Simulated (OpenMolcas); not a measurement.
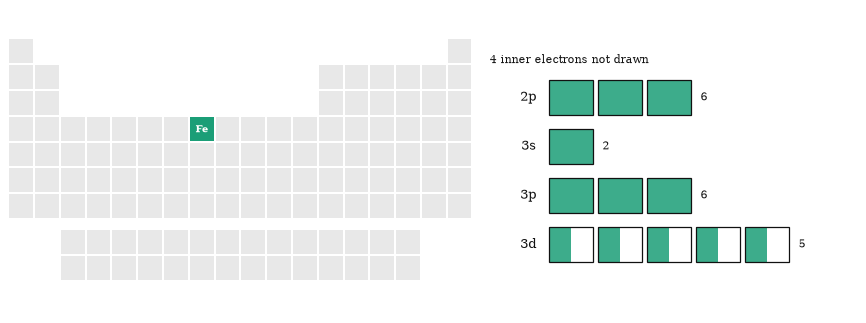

*Left, the place of iron in the periodic table; right, the outer shells of the leading configuration of the lowest level: a box for each of the 2l + 1 orbitals, shaded by the share of the shell that is filled, with the electron count at the right.*

## Run report: Fe³⁺, multiconfigurational calculation

System: Fe³⁺, among 4 point charges of −1.25 e at 1.77 Å, tetrahedron (Td), whose field is part of the energies.
Method: state-averaged SS-CASPT2, IPEA shift 0.25, imaginary shift 0.1 hartree, closed shells 3s 3p correlated, active space 5 electrons in the shell 3d, basis ANO-RCC-VDZP, DKH2 scalar Hamiltonian, spin-orbit coupling by RASSI with atomic mean-field integrals (OpenMolcas).

**The input**
```
&GATEWAY
Coord
1

Fe 0.0 0.0 0.0
Basis=ANO-RCC-VDZP
Group=NoSym
NoMove
AngMom=0.0 0.0 0.0
AMFI
XField
4 Angstrom 0
1.021910 1.021910 1.021910 -1.250000
1.021910 -1.021910 -1.021910 -1.250000
-1.021910 1.021910 -1.021910 -1.250000
-1.021910 -1.021910 1.021910 -1.250000
&SEWARD
&RASSCF
FileOrb=start.orb
Symmetry=1
Spin=6
nActEl=5 0 0
Inactive=9
Ras2=5
CIRoot=1 1 1
SDav=1
CIMx=300
Iter=120 100
PrWF=0.3
OrbListing=Nothing
MaxOrb=0
>>> COPY $Project.JobIph JOB001
&RASSCF
FileOrb=start.orb
Symmetry=1
Spin=4
nActEl=5 0 0
Inactive=9
Ras2=5
CIRoot=24 24 1
SDav=24
CIMx=300
Iter=120 100
PrWF=0.3
OrbListing=Nothing
MaxOrb=0
>>> COPY $Project.JobIph JOB002
&RASSCF
FileOrb=start.orb
Symmetry=1
Spin=2
nActEl=5 0 0
Inactive=9
Ras2=5
CIRoot=75 75 1
SDav=75
CIMx=300
Iter=120 100
PrWF=0.3
OrbListing=Nothing
MaxOrb=0
>>> COPY $Project.JobIph JOB003
&RASSI
NrOfJobIphs=3 1 24 75
1
1 2 3 4 5 6 7 8 9 10 11 12 13 14 15 16 17 18 19 20 21 22 23 24
1 2 3 4 5 6 7 8 9 10 11 12 13 14 15 16 17 18 19 20 21 22 23 24 25 26 27
28 29 30 31 32 33 34 35 36 37 38 39 40 41 42 43 44 45 46 47 48 49 50 51
52 53 54 55 56 57 58 59 60 61 62 63 64 65 66 67 68 69 70 71 72 73 74 75
IphNames
JOB001
JOB002
JOB003
EJob
SpinOrbit
DIPRint=1.0
SOCoupling=1000.0
Subsets=2
Property=9
'ANGMOM' 1 'ANGMOM' 2 'ANGMOM' 3 'MLTPL  1' 1 'MLTPL  1' 2 'MLTPL  1' 3
'AMFI' 1 'AMFI' 2 'AMFI' 3
SOProperty=3
'ANGMOM' 1 'ANGMOM' 2 'ANGMOM' 3
>>> COPY JOB001 $Project.JobIph
&CASPT2
Multistate=1 1
Frozen=5
IPEA=0.25
Imaginary=0.1
MaxIter=60
WThr=0.0 0.3 0.05
PrWF=0.5
NoMix
>>> COPY JOB002 $Project.JobIph
&CASPT2
Multistate=24 1 2 3 4 5 6 7 8 9 10 11 12 13 14 15 16 17 18 19 20 21 22
23 24
NoMult
Frozen=5
IPEA=0.25
Imaginary=0.1
MaxIter=60
WThr=0.0 0.3 0.05
PrWF=0.5
NoMix
>>> COPY JOB003 $Project.JobIph
&CASPT2
Multistate=75 1 2 3 4 5 6 7 8 9 10 11 12 13 14 15 16 17 18 19 20 21 22
23 24 25 26 27 28 29 30 31 32 33 34 35 36 37 38 39 40 41 42 43 44 45 46
47 48 49 50 51 52 53 54 55 56 57 58 59 60 61 62 63 64 65 66 67 68 69 70
71 72 73 74 75
NoMult
Frozen=5
IPEA=0.25
Imaginary=0.1
MaxIter=60
WThr=0.0 0.3 0.05
PrWF=0.5
NoMix
```

The file start.orb holds starting orbitals from an earlier step. A driver script formed the levels outside the program, from RASSI's spin-orbit matrix and the CASPT2 energies (for multi-state variants, the effective Hamiltonian), averaged over the components of each term or state. The log and the time are those of the CASPT2 step.

**The program's output (extracts)**
```
--- CASPT2 ---
Orbital specifications:
      -----------------------

      Symmetry species                           1
                                                 a
      Frozen orbitals                            5
      Inactive orbitals                          4
      Active orbitals                            5
      Secondary orbitals                        20
      Deleted orbitals                           0
      Number of basis functions                 34
Type of calculation                        SS-CASPT2
      Fock operator                              state-specific
      IPEA shift                                 0.25
      Real shift                                 0.00
      Imaginary shift                            0.10
      The input orbitals will be transformed to quasi-canonical
Reference energy:       -1273.9663650686
      E2 (Non-variational):      -0.2636342849
      Shift correction:          -0.0000753521
      E2 (Variational):          -0.2637096369
      Total energy:           -1274.2300747056
      Residual norm:              0.0000000467
      Reference weight:           0.96113
      Contributions to the CASPT2 correlation energy
      Active & Virtual Only:         -0.0520369278
      One Inactive Excited:          -0.1358007665
      Two Inactive Excited:          -0.0757965906
::    CASPT2 Root  1     Total energy:  -1274.23007471
--- CASPT2 ---
Orbital specifications:
      -----------------------

      Symmetry species                           1
                                                 a
      Frozen orbitals                            5
      Inactive orbitals                          4
      Active orbitals                            5
      Secondary orbitals                        20
      Deleted orbitals                           0
      Number of basis functions                 34
Type of calculation                        SS-CASPT2
      Fock operator                              state-specific
      IPEA shift                                 0.25
      Real shift                                 0.00
      Imaginary shift                            0.10
      The input orbitals will be transformed to quasi-canonical
Reference energy:       -1273.7982615003
      E2 (Non-variational):      -0.2758285085
      Shift correction:          -0.0000896227
      E2 (Variational):          -0.2759181312
      Total energy:           -1274.0741796315
      Residual norm:              0.0000003277
      Reference weight:           0.95807
      Contributions to the CASPT2 correlation energy
      Active & Virtual Only:         -0.0561263750
      One Inactive Excited:          -0.1440286210
      Two Inactive Excited:          -0.0756735125
Reference energy:       -1273.7982615003
      E2 (Non-variational):      -0.2758805374
      Shift correction:          -0.0000895206
      E2 (Variational):          -0.2759700580
      Total energy:           -1274.0742315583
      Residual norm:              0.0000003287
      Reference weight:           0.95806
      Contributions to the CASPT2 correlation energy
      Active & Virtual Only:         -0.0561441678
      One Inactive Excited:          -0.1440612638
      Two Inactive Excited:          -0.0756751058
::    CASPT2 Root  1     Total energy:  -1274.07417963
::    CASPT2 Root  2     Total energy:  -1274.07423156
::    CASPT2 Root  3     Total energy:  -1274.07418399
::    CASPT2 Root  4     Total energy:  -1274.07196551
::    CASPT2 Root  5     Total energy:  -1274.07234395
::    CASPT2 Root  6     Total energy:  -1274.07231853
::    CASPT2 Root  7     Total energy:  -1274.07238341
::    CASPT2 Root  8     Total energy:  -1274.07228322
::    CASPT2 Root  9     Total energy:  -1274.07231097
::    CASPT2 Root 10     Total energy:  -1274.05472828
::    CASPT2 Root 11     Total energy:  -1274.05454581
::    CASPT2 Root 12     Total energy:  -1274.05485623
::    CASPT2 Root 13     Total energy:  -1274.04128898
::    CASPT2 Root 14     Total energy:  -1274.04129433
::    CASPT2 Root 15     Total energy:  -1274.04127225
::    CASPT2 Root 16     Total energy:  -1274.04130572
::    CASPT2 Root 17     Total energy:  -1274.04130488
::    CASPT2 Root 18     Total energy:  -1273.97459322
::    CASPT2 Root 19     Total energy:  -1273.97173638
::    CASPT2 Root 20     Total energy:  -1273.97173824
::    CASPT2 Root 21     Total energy:  -1273.97226636
::    CASPT2 Root 22     Total energy:  -1273.97174685
::    CASPT2 Root 23     Total energy:  -1273.97197750
::    CASPT2 Root 24     Total energy:  -1273.97187521
--- CASPT2 ---
Orbital specifications:
      -----------------------

      Symmetry species                           1
                                                 a
      Frozen orbitals                            5
      Inactive orbitals                          4
      Active orbitals                            5
      Secondary orbitals                        20
      Deleted orbitals                           0
      Number of basis functions                 34
Type of calculation                        SS-CASPT2
      Fock operator                              state-specific
      IPEA shift                                 0.25
      Real shift                                 0.00
      Imaginary shift                            0.10
      The input orbitals will be transformed to quasi-canonical
Reference energy:       -1273.7265843563
      E2 (Non-variational):      -0.2747533752
      Shift correction:          -0.0000904992
      E2 (Variational):          -0.2748438743
      Total energy:           -1274.0014282307
      Residual norm:              0.0000001235
      Reference weight:           0.95823
      Contributions to the CASPT2 correlation energy
      Active & Virtual Only:         -0.0534686494
      One Inactive Excited:          -0.1528182479
      Two Inactive Excited:          -0.0684664779
Reference energy:       -1273.7265843563
      E2 (Non-variational):      -0.2747862797
      Shift correction:          -0.0000902104
      E2 (Variational):          -0.2748764901
      Total energy:           -1274.0014608464
      Residual norm:              0.0000001291
      Reference weight:           0.95822
      Contributions to the CASPT2 correlation energy
      Active & Virtual Only:         -0.0534923634
      One Inactive Excited:          -0.1528199188
      Two Inactive Excited:          -0.0684739975
::    CASPT2 Root  1     Total energy:  -1274.00142823
::    CASPT2 Root  2     Total energy:  -1274.00146085
::    CASPT2 Root  3     Total energy:  -1274.00142778
::    CASPT2 Root  4     Total energy:  -1274.00085170
::    CASPT2 Root  5     Total energy:  -1274.00104798
::    CASPT2 Root  6     Total energy:  -1274.00106250
::    CASPT2 Root  7     Total energy:  -1274.00058861
::    CASPT2 Root  8     Total energy:  -1274.00041673
::    CASPT2 Root  9     Total energy:  -1274.00023019
::    CASPT2 Root 10     Total energy:  -1274.00016986
::    CASPT2 Root 11     Total energy:  -1273.99977881
::    CASPT2 Root 12     Total energy:  -1273.99943873
::    CASPT2 Root 13     Total energy:  -1273.99953547
::    CASPT2 Root 14     Total energy:  -1273.98789790
::    CASPT2 Root 15     Total energy:  -1273.98791093
::    CASPT2 Root 16     Total energy:  -1273.98834804
::    CASPT2 Root 17     Total energy:  -1273.98666158
::    CASPT2 Root 18     Total energy:  -1273.98663321
::    CASPT2 Root 19     Total energy:  -1273.97969291
::    CASPT2 Root 20     Total energy:  -1273.97969515
::    CASPT2 Root 21     Total energy:  -1273.97958714
::    CASPT2 Root 22     Total energy:  -1273.97891761
::    CASPT2 Root 23     Total energy:  -1273.97488976
::    CASPT2 Root 24     Total energy:  -1273.97490285
::    CASPT2 Root 25     Total energy:  -1273.97490481
::    CASPT2 Root 26     Total energy:  -1273.95572388
::    CASPT2 Root 27     Total energy:  -1273.95572604
::    CASPT2 Root 28     Total energy:  -1273.95562102
::    CASPT2 Root 29     Total energy:  -1273.95452774
::    CASPT2 Root 30     Total energy:  -1273.95451109
```

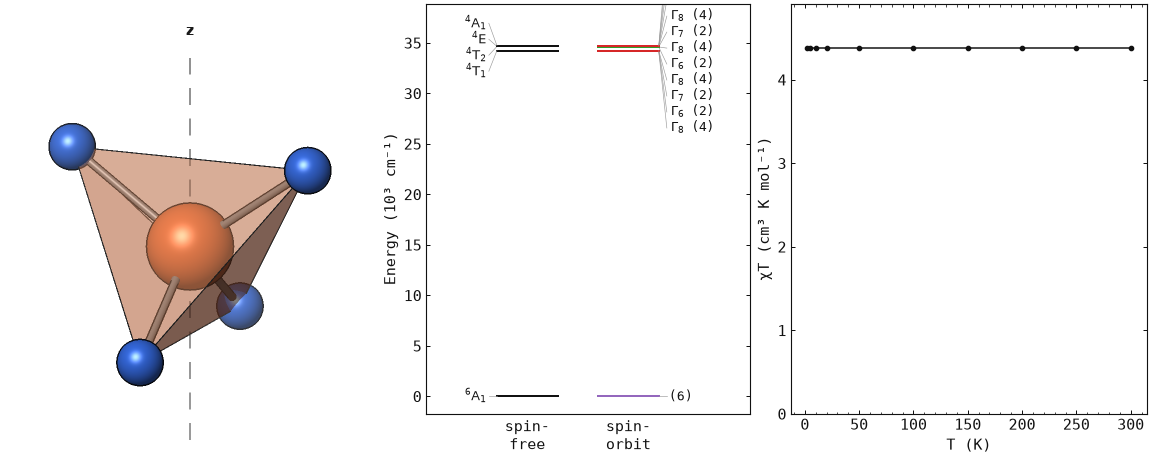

*Fe³⁺ (3d⁵) among 4 point charges of −1.25 e at 1.77 Å, arranged as: tetrahedron (Td), with its levels and susceptibility. Labels give the representation in O, Td, D4 or D3 as the site allows (double group for half-integer spin) where it could be assigned and, in brackets, the degeneracy; spin-free states, where drawn, share the zero of the spin-orbit levels. Powder susceptibility by Van Vleck's formula.*

The ground level is 6-fold degenerate, 100 % from states of spin multiplicity 6. The next level lies at 34,200 cm⁻¹ (Γ₈). The lowest spin-free state is ⁶A₁, from the free-ion S term. χT is 4.39 cm³ K mol⁻¹ at 2 K and 4.39 at 300 K, an effective moment of 5.92 μB.

**Results in brief**

| quantity | value |
| --- | --- |
| outcome | converged |
| energy of the lowest spin-free term | −1274.23007 hartree |
| energy of the lowest spin-orbit level | −1274.23022 hartree |
| CASPT2 correlation energy | −0.2637 hartree |
| largest spread among components of a term | 116.3 cm⁻¹ |
| lowest reference weight | 0.949 |
| hardware | 1 CPU thread, shared host |
| wall time | 11 s |

**Remarks**

The components of ⁴T2, which symmetry makes degenerate, are split by 116 cm⁻¹ in CASPT2, and those of 5 more by over 50 cm⁻¹. This is an artefact; the levels of such states rest on averages and are uncertain by about as much. Limits: point charges lack covalency, field too small at true ligand charges.
